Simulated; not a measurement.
## MnO in Pmmn, not its usual structure: exchange against the Hubbard U, a fit and a prediction

One exchange coupling of MnO in Pmmn, not its usual structure was computed for several values of U. Fit a simple law to all rows but one, and predict the row left out.

Method: PBEsol with U = 4 eV on Mn d; plane-wave spin-polarised DFT, collinear, default PAW files, exchange couplings from one run's states.

In doubt: warnings of the run leave room for a lower electronic state (in some of the runs), so energies may not be the lowest and differences between runs may mislead.

**1. Set-up**

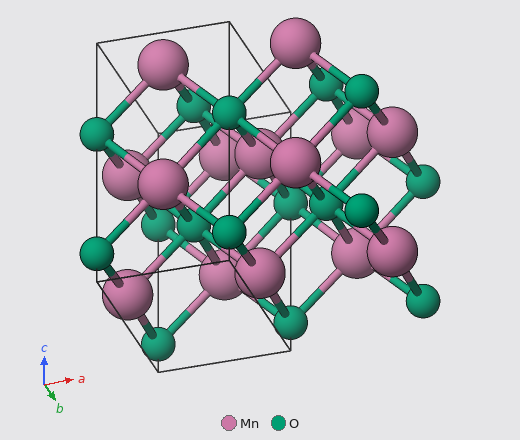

Start, viewed from a free direction; manganese pink, oxygen teal. 2×1×1 cells are drawn. Some periodic images of atoms are drawn too.

**2. The reference run**

Contents of input.yaml:

```yaml
crystal:
  lattice:
    - [3.1546052866, 0.0, 0.0]
    - [0.0, 4.39705891, 0.0]
    - [0.0, 0.0, 6.1931873116]
  atoms:
    - { symbol: Mn, position: [0.0, 0.5, 0.63585608], spin: 4.2 }
    - { symbol: Mn, position: [0.5, 0.0, 0.36414392], spin: 4.2 }
    - { symbol: Mn, position: [0.0, 0.5, 0.13586073], spin: -4.2 }
    - { symbol: Mn, position: [0.5, 0.0, 0.86413927], spin: -4.2 }
    - { symbol: O, position: [0.5, 0.5, 0.88185446] }
    - { symbol: O, position: [0.0, 0.0, 0.61807237] }
    - { symbol: O, position: [0.5, 0.5, 0.38192763] }
    - { symbol: O, position: [0.0, 0.0, 0.11814554] }
magnetization:
  spin_polarized: true
kpoints:
  mp_grid: { grid: [8, 6, 4] }
  band_path:
    path:
      - [0.0, 0.0, 0.0]
      - [0.5, 0.0, 0.0]
      - [0.5, 0.5, 0.0]
      - [0.0, 0.5, 0.0]
      - [0.0, 0.0, 0.0]
      - [0.0, 0.0, 0.5]
      - [0.5, 0.0, 0.5]
    npoints: 11
hamiltonian:
  xc: pbesol
  hubbard:
    sites: [{ species: Mn, l: d, u_eff: 4.0, starting_ns: occupation_matrices }]
    projectors: ortho-atomic
scf:
  occupations: { method: fermi_dirac, width: 0.05 }
  lower_state_search: "off"
output:
  write_bands: true
  eigenstates:
    nscf_kmesh: { grid: [8, 6, 4] }
    top_band: c63
    exchange_couplings: { magnetic: [{ species: Mn }] }
checkpoint:
  read: ground.run
```

Started as:

```
> dft run input.yaml --threads 8 --pin off --max-ram 15360MiB --backend cpu --events-out ev --progress --plain --runs-dir out
```

Numbers of over 12 decimals in the logs are rounded to 6 here.

Output:

```text
[...]
k-point 1 ↑: bands = [... 38 lower, 10.3682, 10.6218, 11.6226, 11.8698, 14.5717, 15.9815, 16.5335, 16.6766, ... 15 higher]
  k-point 2 ↑: bands = [... 38 lower, 10.3711, 10.7138, 11.7526, 12.0959, 15.7501, 15.9284, 15.9472, 16.4852, ... 15 higher]
  k-point 59 ↓: bands = [... 38 lower, 11.5637, 11.5637, 12.5905, 12.5905, 16.7264, 16.7264, 16.9149, 16.9149, ... 15 higher]
Occupation matrices written to <dir>
[key lines of the parts left out:]
SCF converged after 12 iterations
Magnetization: -0.0000 μB (42.0000 up, 42.0000 down)
Free energy (F): -17714.619752 eV
Fermi energy:    13.270818 eV
```

The job ended after 3.7 min (8 threads of Arm Neoverse V2, shared host; peak memory 1.9 GiB).

The state is antiferromagnetic, the couplings are taken by the formula for constrained moments, and E = −Σ J_ij e_i·e_j over ordered pairs of unit vectors. The series follows the Mn–Mn pairs at 3.05 Å that are the strongest in this run. The other runs read the same saved state with another U_eff and converge it again.

**3. The series**

| U (eV) | J (meV) | mean-field temperature (K) | largest moment (μB) | cheapest rotation on the mesh | gap |
| --- | --- | --- | --- | --- | --- |
| 0 | -11.53 | 435 | 4.01 | negative | open |
| 2.4 | ? | ? | ? | ? | ? |
| 4 | -5.798 | 202 | 4.20 | negative | open |
| 5.6 | -4.768 | 162 | 4.24 | not negative | open |

The cheapest rotation is the lowest energy of a small turn of the moments; a negative one marks a state that is not the lowest by its couplings. Wanted: J at U = 2.4 eV.

**4. The fit**

As a first guess: antiferromagnetic exchange by virtual hops, direct or through an anion, goes as t²/(U + Δ) in its simplest form, with a hopping t and an offset Δ that U does not change. Then 1/|J| is a straight line in U: 1/|J| = a + b U.

| x = U | y = 1/\|J\| | x − x̄ | y − ȳ | fit |
| --- | --- | --- | --- | --- |
| 0 | 0.08673 | -3.20 | -0.0696 | 0.08635 |
| 4 | 0.1725 | 0.800 | 0.0162 | 0.1738 |
| 5.6 | 0.2097 | 2.4 | 0.0534 | 0.2088 |

With x̄ = 3.200 and ȳ = 0.1563, least squares gives b = Σ(x − x̄)(y − ȳ)/Σ(x − x̄)² = 0.02186 and a = ȳ − b x̄ = 0.08635. At x = 2.4 the line gives y = 0.1388, so J = -7.20 meV.

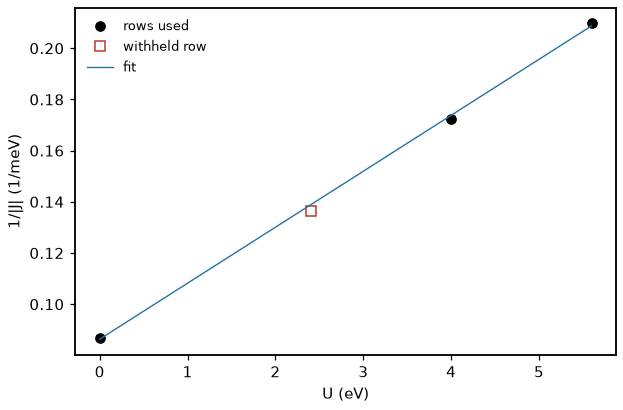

The straight-line fit, with the withheld run beside it.

**5. Results**

| Property | Result |
| --- | --- |
| J predicted by the fit | -7.20 meV |
| J of the withheld run | -7.33 meV |
| mean-field temperature of the withheld run | 264 K |
| largest moment of the withheld run | 4.15 μB |
| its cheapest rotation and gap | negative, open |

The fit predicts -7.20 meV, and the withheld run gave -7.33 meV: a miss of 1.8 %. The line holds the rows used within 1 % of J. No offset Δ is read from this fit. In 3 of the 4 runs the program gave no Tyablikov temperature (state not lowest). Where the cheapest rotation is negative the state is not the lowest by its own couplings, or nearly so, and the mean-field temperature can be that of another order; the fit is made on J alone.

What this leaves open: Leaving out the upper third of the empty bands moves the rigid couplings by up to 4.0 % in these runs, a measure of how firm the rows are. Temperatures are mean-field values for classical spins, which lie above the model's own transition. Against total energies, these couplings put the other orders at 7.6 meV («antiferro q=(0,1/2,0) +−+−−+−+», self-consistent 5.4), 26 meV («antiferro q=(0,1/2,0) +−+−+−−+», self-consistent 24), 27 meV («antiferro +−+−», self-consistent 30), 34 meV («antiferro +−−+», self-consistent 30) and 88 meV («ferro ++++», self-consistent 89) a magnetic atom above «antiferro ++−−» (free energies at a smearing of 0.05 eV; pairs out to 8.1 Å, the last 1 Å of which moves the sums by up to 0.11 meV; q in fractions of the reciprocal vectors of the smallest cell). The cell is a computed entry of a database, at its computed volume; whether it is the phase that this substance takes at low temperature was not checked, so the results belong to this structure alone. The program's own search for lower states was off in the run that this rests on.

[Logs and program files are shortened in this print: banners, set-up blocks, solver, clock and traceback lines can be left out without a mark of their own.]

[Logs are printed without paths, hosts, clocks, repeated set-up lines and the standing remarks that a program may print on its own settings, such as how far it seeks lower states.]

[Hosts, paths, dates, database ids (printed as entryN), source tags and the programs' standing remarks are cut or masked in the printed files.]

[Where a cell is said to come from a database of computed structures, the database is the Materials Project.]
